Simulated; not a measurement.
# The substitutional impurity S_Se in CdSe (F-43m) at charge −1

Wanted: the geometry of S_Se at charge −1 in CdSe (F-43m), and the states that it brings. We take a cell of 54 host atoms with 1 Se taken out and 1 S put in.

Main program and level: unnamed code; plane-wave PAW DFT, r2SCAN; relaxation and single points of a defect supercell at fixed charge in a uniform background.

### 1. The structure

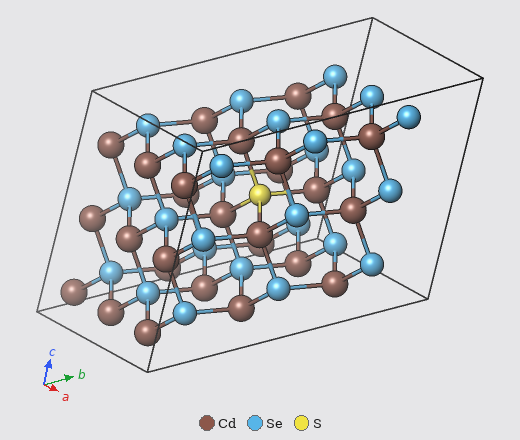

Start, viewed slightly off an axis; cadmium brown, selenium blue, sulfur yellow.

The cell holds 54 atoms: 27 Cd, 26 Se and 1 S. Cell: a = 13.013 Å, b = 13.013 Å, c = 13.013 Å, α = 60.0°, β = 60.0°, γ = 60.0°. It derives from CdSe (space group F-43m). Nearest the centre at fractional (0.417, 0.417, 0.417): S28 at 0.00 Å, Cd27 at 2.66 Å, Cd45 at 2.66 Å, Cd33 at 2.66 Å, Cd29 at 2.66 Å, Se26 at 4.34 Å, Se24 at 4.34 Å, Se22 at 4.34 Å. The cell carries charge −1.

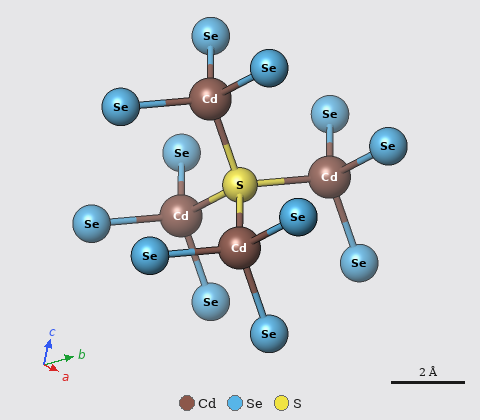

The atoms within 5 Å of the centre.

Known beforehand: the electronic dielectric constant, 8.43, and the static one, 12.20, computed on the host (DFPT, PBEsol, on the r2SCAN cell), and a cell off the functional's own equilibrium shifts the ionic part.

The cell's shortest repeat is 13.0 Å.

The run is spin-polarised, with the moment locked to 1 μB.

### 2. Relaxation, r2SCAN

Each atom starts 0.05 Å or so off its site in a random direction: a symmetric start keeps its symmetry, and would miss off-centre moves and Jahn–Teller distortions. Forces are taken at one point at (¼, ¼, ¼). The cell holds 1 electron more than the neutral one, with a uniform background that keeps it neutral on the whole. The electron count is odd, so at least one spin is unpaired; this run locks the moment at 1 μB.

qm1_M1.relax/input.yaml

```yaml
crystal:
  lattice:
    - [0.0, 9.20141056, 9.20141056]
    - [9.20141056, 0.0, 9.20141056]
    - [9.20141056, 9.20141056, 0.0]
  atoms:
    - { symbol: Cd, position: [0.0, 0.0, 0.0] }
    - { symbol: Se, position: [0.08333333, 0.08333333, 0.08333333] }
    - { symbol: Cd, position: [0.0, 0.0, 0.33333333] }
    - { symbol: Se, position: [0.08333333, 0.08333333, 0.41666667] }
    - { symbol: Cd, position: [0.0, 0.0, 0.66666667] }
    - { symbol: Se, position: [0.08333333, 0.08333333, 0.75] }
    - { symbol: Cd, position: [0.0, 0.33333333, 0.0] }
    - { symbol: Se, position: [0.08333333, 0.41666667, 0.08333333] }
    - { symbol: Cd, position: [0.0, 0.33333333, 0.33333333] }
    - { symbol: Se, position: [0.08333333, 0.41666667, 0.41666667] }
    - { symbol: Cd, position: [0.0, 0.33333333, 0.66666667] }
    - { symbol: Se, position: [0.08333333, 0.41666667, 0.75] }
    - { symbol: Cd, position: [0.0, 0.66666667, 0.0] }
    - { symbol: Se, position: [0.08333333, 0.75, 0.08333333] }
    - { symbol: Cd, position: [0.0, 0.66666667, 0.33333333] }
    - { symbol: Se, position: [0.08333333, 0.75, 0.41666667] }
    - { symbol: Cd, position: [0.0, 0.66666667, 0.66666667] }
    - { symbol: Se, position: [0.08333333, 0.75, 0.75] }
    - { symbol: Cd, position: [0.33333333, 0.0, 0.0] }
    - { symbol: Se, position: [0.41666667, 0.08333333, 0.08333333] }
    - { symbol: Cd, position: [0.33333333, 0.0, 0.33333333] }
    - { symbol: Se, position: [0.41666667, 0.08333333, 0.41666667] }
    - { symbol: Cd, position: [0.33333333, 0.0, 0.66666667] }
    - { symbol: Se, position: [0.41666667, 0.08333333, 0.75] }
    - { symbol: Cd, position: [0.33333333, 0.33333333, 0.0] }
    - { symbol: Se, position: [0.41666667, 0.41666667, 0.08333333] }
    - { symbol: Cd, position: [0.33333333, 0.33333333, 0.33333333] }
    - { symbol: S, position: [0.41666667, 0.41666667, 0.41666667] }
    - { symbol: Cd, position: [0.33333333, 0.33333333, 0.66666667] }
    - { symbol: Se, position: [0.41666667, 0.41666667, 0.75] }
    - { symbol: Cd, position: [0.33333333, 0.66666667, 0.0] }
    - { symbol: Se, position: [0.41666667, 0.75, 0.08333333] }
    - { symbol: Cd, position: [0.33333333, 0.66666667, 0.33333333] }
    - { symbol: Se, position: [0.41666667, 0.75, 0.41666667] }
    - { symbol: Cd, position: [0.33333333, 0.66666667, 0.66666667] }
    - { symbol: Se, position: [0.41666667, 0.75, 0.75] }
    - { symbol: Cd, position: [0.66666667, 0.0, 0.0] }
    - { symbol: Se, position: [0.75, 0.08333333, 0.08333333] }
    - { symbol: Cd, position: [0.66666667, 0.0, 0.33333333] }
    - { symbol: Se, position: [0.75, 0.08333333, 0.41666667] }
    - { symbol: Cd, position: [0.66666667, 0.0, 0.66666667] }
    - { symbol: Se, position: [0.75, 0.08333333, 0.75] }
    - { symbol: Cd, position: [0.66666667, 0.33333333, 0.0] }
    - { symbol: Se, position: [0.75, 0.41666667, 0.08333333] }
    - { symbol: Cd, position: [0.66666667, 0.33333333, 0.33333333] }
    - { symbol: Se, position: [0.75, 0.41666667, 0.41666667] }
    - { symbol: Cd, position: [0.66666667, 0.33333333, 0.66666667] }
    - { symbol: Se, position: [0.75, 0.41666667, 0.75] }
    - { symbol: Cd, position: [0.66666667, 0.66666667, 0.0] }
    - { symbol: Se, position: [0.75, 0.75, 0.08333333] }
    - { symbol: Cd, position: [0.66666667, 0.66666667, 0.33333333] }
    - { symbol: Se, position: [0.75, 0.75, 0.41666667] }
    - { symbol: Cd, position: [0.66666667, 0.66666667, 0.66666667] }
    - { symbol: Se, position: [0.75, 0.75, 0.75] }
  host:
    repeats: [3, 3, 3]
    atoms:
      - { symbol: Cd, position: [0.0, 0.0, 0.0] }
      - { symbol: Se, position: [0.25, 0.25, 0.25] }
total_charge: -1
basis:
  ecutwfc: 500
  xc_grid: 2
hamiltonian:
  xc: r2scan
  pseudopotentials: { kind: paw, paw: { folder: soft_1 } }
kpoints:
  mp_grid: { grid: [1, 1, 1], shift: [0.25, 0.25, 0.25] }
magnetization:
  spin_polarized: true
  initial_magnetization: 1
  spin_locking: { lock_magnetization: hard }
scf:
  occupations: { method: fixed }
  max_iter: 100
output:
  forces: true
  charged_corrections:
    epsilon: 8.43
    static_epsilon: 12.2
    defect_position: [0.416667, 0.416667, 0.416667]
relax:
  f_tol: 0.02
  max_steps: 80
  random_displacement: { amplitude: 0.05, seed: 5052 }
checkpoint:
  write: "../qm1_M1.relax.run"
  compress: false
  write_wavefunctions: true
  write_every: 100000
```

Launch:

```
$ dft run input.yaml --threads 32 --pin off --max-ram 56524MiB --backend cuda --events-out ev --progress --plain --runs-dir out --max-vram 78GiB
```

Numbers of over 12 decimals in the logs are rounded to 6 here.

The log of the run:

```text
[... repeated set-up lines and file paths are left out, and long positions are rounded to six places ...]
Warning: This run holds its total moment fixed (magnetization.spin_locking.lock_magnetization: hard) and mixes its density by anderson or broyden (scf.mixing.algorithm, typed or taken by auto). [...]
Engine: dft, aarch64-unknown-linux-gnu
Pseudopotentials: kind: paw
Pseudopotential: Cd, paw, valence charge 20, recommended cutoff 500 eV (meta_gga), soft_1/Cd.paw
Pseudopotential: Se, paw, valence charge 16, recommended cutoff 500 eV (meta_gga), soft_1/Se.paw
Pseudopotential: S, paw, valence charge 6, recommended cutoff 500 eV (meta_gga), soft_1/S.paw
Functional definition: r2SCAN
  parameter k0 = 0.174
  parameter k1 = 0.065
  parameter a1 = 4.9479
  exchange = r2scan_x(k0 = k0, k1 = k1, a1 = a1)
  correlation = r2scan_c
[...]
Crystal: 54 atoms, lattice volume = 1558.092 Å³
Basis set: ecut = 500 eV, 39597 PW (Γ), exchange–correlation on 192×192×192 points (8 copies of the dense FFT grid, shifted against one another)
Bands: 579, of which v1, the nominal top of the filled ones, is band 482 counted from 1 (481 counted from 0)
Symmetry: 1 space group operations
k-points: 1
Non-local potential: Cd, projectors of the file, l = 0: 3, l = 1: 2, l = 2: 2, l = 3: 1
Non-local potential: Se, projectors of the file, l = 0: 2, l = 1: 2, l = 2: 3, l = 3: 1
Non-local potential: S, projectors of the file, l = 0: 2, l = 1: 2, l = 2: 1
PAW form: soft (Blöchl's): semilocal exchange-correlation on the pseudo side does not see the compensation charge
PAW frozen core: Cd, regenerated for the run's functional (the file was generated under x = pbe(κ = 0.804, μ = 0.219515), c = pbe(β = 0.066725))
PAW frozen core: Se, regenerated for the run's functional (the file was generated under x = pbe(κ = 0.804, μ = 0.219515), c = pbe(β = 0.066725))
PAW frozen core: S, regenerated for the run's functional (the file was generated under x = pbe(κ = 0.804, μ = 0.219515), c = pbe(β = 0.066725))
PAW one-centre angular grid: Cd, 590 points (default); XC on 160 Gauss nodes
PAW one-centre angular grid: Se, 590 points (default); XC on 160 Gauss nodes
PAW one-centre angular grid: S, 302 points (default); XC on 160 Gauss nodes
Initial density: superposition of atomic densities (chi_scale 0.1, normalization cell, long waves kept (reshape's long-wave potential 0.09 eV rms))
Starting moments: Σ|m| = 1 μB on 54 of 54 sites
Initial wavefunctions: pseudopotential atomic-orbital guess
[...]
Functional: x = r2scan, c = r2scan; τ floored in thin density (d = 2e-4 eV/Å³)
SCF iter   1: F=—  HF=-366619.837254 eV  |F-HF|=—  |Δ(HF+E_count)|=         —  Δρ=2.48e-2 (↑2.48e-2 ↓2.46e-2)  dr2=3.44e1  dr2_τ=2.52e-2  dr2_m=2.52e-2  M=1.000 μB ∫|m|=1.016 μB  β_m=1.20  ethr=3.10e-3  ⟨swp⟩=5.0  Hψ=3216  notcnv=0  defer=190
preconditioner: auto → Resta (q_TF=auto, 2.518 Å⁻¹)  ε∞=3.5  [insulator: Δε(μ)=1.065 eV  Ē_g=13.115 eV  n_scr=410 (ndim 8)  ℏωp=20.8 eV  f_vac=0.174  ε∞_Penn≈3.5]
spin=Collinear: Resta preconditioning applied to the charge; magnetization (m = ρ↑ − ρ↓) channel mixes plain (no charge-response kernel on spin).
SCF iter   2: F=—  HF=-366613.299023 eV  |F-HF|=—  |Δ(HF+E_count)|=    6.54e0  Δρ=1.57e-2 (↑1.54e-2 ↓1.57e-2)  dr2=1.25e1  dr2_τ=1.10e-1  dr2_m=5.33e-4  M=1.000 μB ∫|m|=1.088 μB  β_m=1.20  ethr=3.10e-3  ⟨swp⟩=2.5  Hψ=1520  notcnv=0  defer=178  κ⁻¹=1.0e0(r=1)
[...]
SCF 1 converged in 11 iterations: F = -366610.448495 eV  dr2 = 3.73e-6
[...]
SCF 2 converged in 10 iterations: F = -366610.771931 eV  dr2 = 2.91e-6
[...]
SCF 3 converged in 9 iterations: F = -366611.004301 eV  dr2 = 2.03e-6
[...]
SCF 4 converged in 10 iterations: F = -366611.005936 eV  dr2 = 2.42e-8
[...]
SCF 5 converged in 9 iterations: F = -366611.005802 eV  dr2 = 2.72e-8
[...]
SCF 6 converged in 8 iterations: F = -366611.007384 eV  dr2 = 4.03e-8
[...]
SCF 7 converged in 2 iterations: F = -366611.007384 eV  dr2 = 2.65e-8
[...]
--- Relaxed structure (6 steps of the walk, 5 accepted, 0 SCFs on fresh bases) ---
  F+E_penalty+E_count = -366611.00738358 eV   max|allowed force component| = 8.542e-3 eV/Å
  atoms:
    - { symbol: Cd, position: [-7.021177894666112e-5, 0.000406, 0.000581] }
    - { symbol: Se, position: [0.082742, 0.083726, 0.083580] }
    [... 24 atoms left out ...]
    - { symbol: Cd, position: [0.335558, 0.336525, 0.336383] }
    - { symbol: S, position: [0.415811, 0.416649, 0.416884] }
    - { symbol: Cd, position: [0.335503, 0.336520, 0.659185] }
    - { symbol: Se, position: [0.415507, 0.416478, 0.749108] }
    [... 1 atom left out ...]
    - { symbol: Se, position: [0.415540, 0.749275, 0.085414] }
    - { symbol: Cd, position: [0.335670, 0.658908, 0.336572] }
    - { symbol: Se, position: [0.415491, 0.749050, 0.416493] }
    [... 5 atoms left out ...]
    - { symbol: Se, position: [0.748275, 0.085396, 0.416436] }
    [... 4 atoms left out ...]
    - { symbol: Cd, position: [0.658150, 0.336568, 0.336318] }
    - { symbol: Se, position: [0.748143, 0.416426, 0.416362] }
    [... 8 atoms left out ...]
```

The job ended after 16 s (1 × NVIDIA GB200 with 32 threads of Arm Neoverse V2, shared host; peak memory 4.4 GiB; 47 s of CPU time).

Step by step:

```csv
step,energy less that of the first step (eV),largest force component (eV/Å)
1,0.0000,0.6409
2,-0.3234,0.3737
3,-0.5558,0.0391
4,-0.5574,0.0339
5,-0.5573,0.0211
6,-0.5589,0.0085
```

Relaxation step 5 was tried and not accepted.

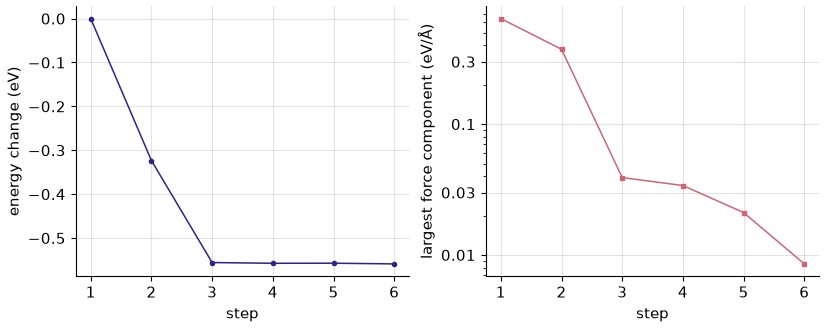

Energy and largest force along the relaxation.

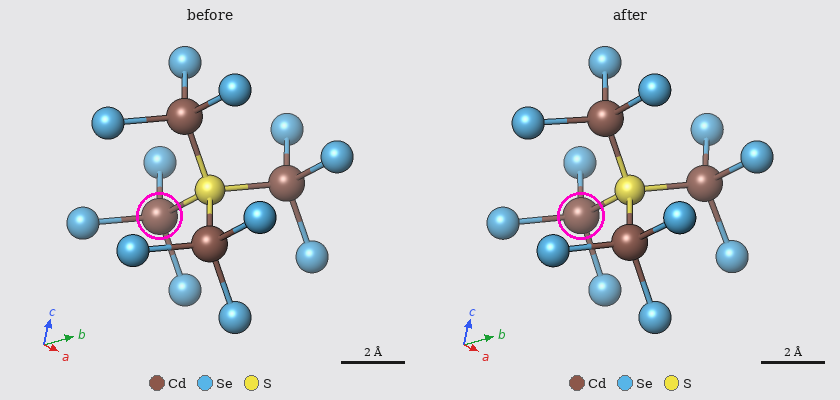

Before and after: the atoms that start within 5 Å of the centre. Cd27, which moves most, is ringed if it is among them.

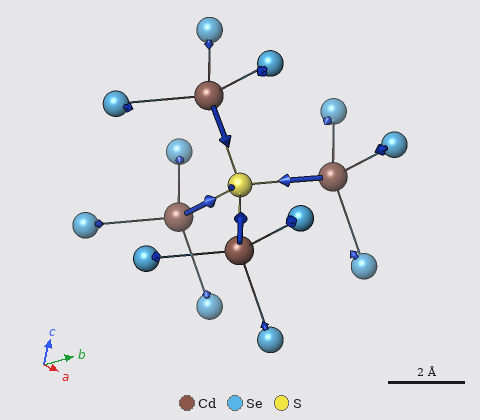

Displacements in the relaxation from the typed sites near the centre, exaggerated, the mean shift taken out; the longest in the cell stands for 0.09 Å.

The atoms that moved most (Å, from the sites as typed, ahead of the random displacement, the mean shift of all atoms taken out):

```csv
atom,dx,dy,dz,length
Cd27,0.050,0.049,0.051,0.087
Cd33,-0.049,0.052,-0.049,0.087
Cd45,0.050,-0.050,-0.048,0.085
Cd29,-0.047,-0.048,0.050,0.084
Se46,-0.012,-0.019,-0.018,0.029
Se34,-0.018,-0.012,-0.019,0.028
Se30,-0.017,-0.018,-0.011,0.027
Se40,0.010,-0.017,0.004,0.020
```

The largest force component ends at 0.0085 eV/Å, within the tolerance of 0.02 eV/Å. The energy fell by 0.56 eV, counted from the randomly displaced start.

Neighbours of S28 at the end:

```csv
atom,distance (Å)
Cd27,2.559
Cd33,2.574
Cd29,2.574
Cd45,2.575
Se22,4.315
Se10,4.315
Se26,4.316
Se24,4.318
Se40,4.318
Se12,4.319
Se46,4.320
Se16,4.320
Se30,4.320
Se34,4.321
Se32,4.321
Se44,4.322
```

### 3. Single point

Defect states can disperse in a cell of this size, so the energy is taken again at a 2×2×2 shifted mesh, on the relaxed structure. This run also reports how far each state near the gap is spread, and the spin density at the nuclei.

The sampling is now a 2×2×2 shifted mesh.

qm1_M1.point/input.yaml

```yaml
crystal:
  checkpoint: "../qm1_M1.relax.run"
  host: checkpoint
total_charge: -1
basis:
  ecutwfc: 500
  xc_grid: 2
hamiltonian:
  xc: r2scan
  pseudopotentials: { kind: paw, paw: { folder: soft_1 } }
kpoints:
  mp_grid: { grid: [2, 2, 2], shift: [0.5, 0.5, 0.5] }
magnetization:
  spin_polarized: true
  initial_magnetization: 1
  spin_locking: { lock_magnetization: hard }
scf:
  occupations: { method: fermi_dirac, width: 0.01 }
  max_iter: 100
output:
  forces: true
  eigenvalues: true
  charged_corrections:
    epsilon: 8.43
    static_epsilon: 12.2
    defect_position: [0.416667, 0.416667, 0.416667]
  eigenstates: { localisation: true }
  populations: true
  efg: {}
  band_densities: [{ bands: [v1, v1] }, { bands: [c1, c1] }]
  write_density: true
  write_potential: true
  volumetric_format: npy
  elf: true
checkpoint:
  read: "../qm1_M1.relax.run"
  write: "../qm1_M1.point.run"
  compress: false
  write_wavefunctions: false
  write_every: 100000
```

The log of the run:

```text
[...]
crystal.checkpoint: the structure is that of <dir>, a `relax` run, at its step 6: its result, under r2scan at a charge of -1 e; 54 atoms read, 0 with a starting moment; crystal.structure_sha256 for th [...]
Cd: output.efg is read without spin–orbit coupling, which moves field gradients at and beside such atoms by some per cent and up to a factor of two; PAW files take it under magnetization.noncollinear  [...]
[...]
Crystal: 54 atoms, lattice volume = 1558.092 Å³
Basis set: ecut = 500 eV, 39597 PW (Γ), exchange–correlation on 192×192×192 points (8 copies of the dense FFT grid, shifted against one another)
Bands: 579, of which v1, the nominal top of the filled ones, is band 482 counted from 1 (481 counted from 0)
[...]
k-points: 4 of 8 (time reversal used)
[...]
SCF 1 converged in 10 iterations: F = -366612.601115 eV  dr2 = 5.20e-8
[...]
SCF converged after 10 iterations
[...]
--- Löwdin populations: 54 sites ---
[...]
spilling = 0.005029 (of n_electrons = 963.000000)
--- Band densities, each state counted as filled ---
[...]
```

Wall time 20 s (1 × NVIDIA GB200 with 32 threads); peak memory 5.2 GiB; 4.5 min of CPU time.

Under r2SCAN at a 2×2×2 shifted mesh the largest force component on this structure is 0.03 eV/Å.

States next to the filling edge at the first k-point, on the run's own zero (eigenstates.tsv). The participation number counts the atoms that a state is spread over, of 54; bands count from 0.

```csv
spin,band,energy (eV),occupation,participation,largest share on,share
down,475,6.017,1.00,32.9,Se2,0.05
down,476,6.033,1.00,34.0,Se16,0.04
down,477,6.198,1.00,38.3,Se2,0.04
down,478,6.198,1.00,38.3,Se24,0.04
down,479,6.527,1.00,37.5,Se14,0.03
down,480,6.527,1.00,37.4,Se38,0.03
down,481,8.150,0.00,53.4,Cd33,0.02
down,482,9.282,0.00,52.3,Cd33,0.03
down,483,9.435,0.00,51.3,Cd5,0.03
down,484,9.659,0.00,36.1,Cd27,0.09
down,485,9.692,0.00,45.1,Cd45,0.04
up,476,6.019,1.00,34.0,Se16,0.04
up,477,6.183,1.00,38.3,Se2,0.04
up,478,6.184,1.00,38.3,Se24,0.04
up,479,6.513,1.00,37.4,Se14,0.03
up,480,6.513,1.00,37.4,Se38,0.03
up,481,8.118,1.00,53.4,Cd33,0.02
up,482,9.253,0.00,52.2,Cd33,0.03
up,483,9.409,0.00,51.2,Cd5,0.03
up,484,9.626,0.00,36.0,Cd27,0.09
up,485,9.660,0.00,44.7,Cd45,0.04
up,486,9.660,0.00,44.8,Cd29,0.04
```

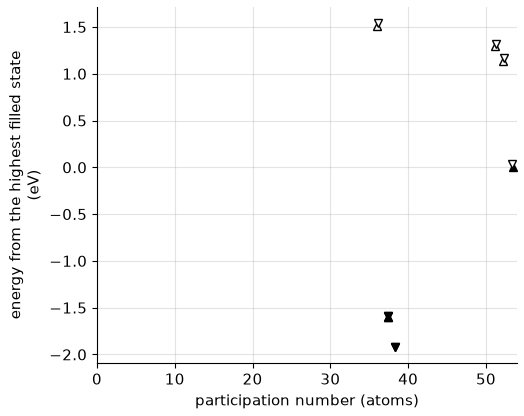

States next to the filling edge at the first k-point: energy against spread. Filled marks are occupied, open marks empty; triangles up and down are the spins.

The atoms' spheres hold 0.51 of the 1 μB, none over 0.02 μB.

Isotropic hyperfine couplings from the contact spin densities (Fermi contact term with core polarisation, no dipolar part), the largest:

```csv
atom,isotope,distance from the centre (Å),contact spin density (e/Å³),A (MHz)
Cd27,111Cd,2.57,2.34,-330.0
Cd33,111Cd,2.57,2.25,-317.7
Cd45,111Cd,2.57,2.25,-317.4
Cd29,111Cd,2.58,2.25,-317.2
Cd21,111Cd,6.68,2.16,-304.2
Cd25,111Cd,6.67,2.16,-304.1
Cd9,111Cd,6.68,2.16,-304.1
Cd19,111Cd,6.69,2.10,-296.1
Cd3,111Cd,6.68,2.10,-296.0
Cd7,111Cd,6.68,2.10,-296.0
```

From the caveats of place-levels on the r2SCAN run of this state at a 2×2×2 shifted mesh, each cut to its opening words:

- charge −1 (1 μB): it parts from the run at its places by a charge that spreads by about 4.2 Å along one vector (1.8 Å or more is wide), by its potential at epsilon 8.43, taken [...]
- charge −1 (1 μB): a band-filling correction moves a carrier to the host's band edge, which changes its energy by -1.168 eV
- charge −1 (1 μB): its moments are held at its close (magnetization.spin_locking), by a field of 0.372 eV a Bohr magneton, and its energy and levels are of the state that this [...]
- charge −1 (1 μB): flagged: stability check not made

### 4. Outcome

* charge: −1
* total moment: 1.00 μB, locked in the input
* energy gained in the first finished relaxation of this state as set up: 0.56 eV, from the randomly displaced start
* largest displacement from the ideal sites: 0.09 Å
* neighbours of S28: Cd 2.56, Cd 2.57, Cd 2.57, Cd 2.57, Se 4.32, Se 4.32, Se 4.32, Se 4.32, Se 4.32, Se 4.32, Se 4.32, Se 4.32, Se 4.32, Se 4.32 Å
* move of S28 off its site: 0.01 Å
* states at the filling edge: highest filled above lowest empty

In words: At charge −1 the cell relaxes by 0.56 eV from its start (a figure that depends in part on that start) in its first finished relaxation; after the last one (r2SCAN) atoms stand up to 0.09 Å from the ideal sites. place-levels (r2SCAN) holds charge −1 at 1 μB, and puts (0/−1) at 1.04 eV (with band filling) above the valence top, with a gap of 1.03 eV. The energy fell by 0.559 eV from the randomly displaced start; against the sites as typed, Cd27 ends farthest off, by 0.09 Å, once the mean shift is taken out. Against a neutral run at the same places, place-levels reads the difference in charge as wide (4.24 Å where it is widest against the cell, wide from 1.84 Å); the carrier so read can be that of either run. Under r2SCAN at a 2×2×2 shifted mesh, the highest filled level lies above the lowest empty one, over k-points or spin channels, under a smearing of 0.01 eV. Under r2SCAN at a 2×2×2 shifted mesh, the place-levels run that reads this state adds a band-filling term of -1.17 eV, which it does where it finds carriers beyond a band edge of the host. Under r2SCAN the spin or a carrier reads as spread out; as far as it is, those hyperfine couplings shrink as the cell grows and aren't those of a centre alone. What this leaves open: r2SCAN makes the gap too small and tends to spread out bound carriers; spin–orbit coupling, which can matter with heavy atoms, is left out.

[Logs are printed without paths, hosts, clocks, repeated set-up lines and the standing remarks that a program may print on its own settings, such as how far it seeks lower states.]

[Hosts, paths, dates, database ids (printed as entryN), source tags and the programs' standing remarks are cut or masked in the printed files.]

[A defect's name tells the site on which it was built; relaxed atoms can leave that site.]

[For some hosts the program warned that the k-mesh of the response run may be too coarse for force constants and the static dielectric constant; such warnings are not shown here.]
